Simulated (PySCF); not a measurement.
Ionisation energy of Ru⁺ ([Kr] 4d⁷ → [Kr] 4d⁶). PySCF, jorge-DZP-DKH, spin-free X2C-1e, unrestricted single determinants, no spin-orbit coupling. Methods marked “valence” freeze 36 core electrons.

By method:

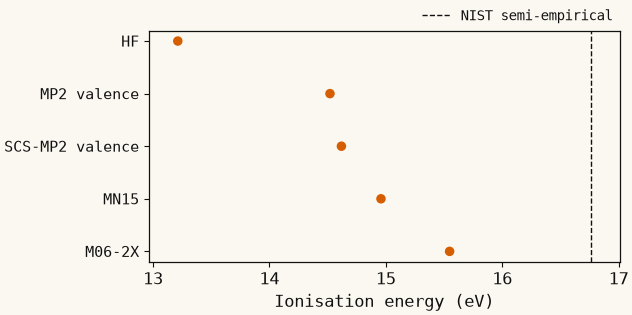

```tsv
Method	Ionisation energy (eV)
HF	13.21
M06-2X	15.55
MN15	14.96
MP2 valence	14.52
SCS-MP2 valence	14.62
```

The values run from 13.21 eV (HF) to 15.55 eV (M06-2X). The NIST semi-empirical value is 16.76 ± 0.06 eV; nearest to it come M06-2X (−1.21) and MN15 (−1.80), furthest HF (−3.55 eV).

Caveat: spin-orbit shift not estimated.
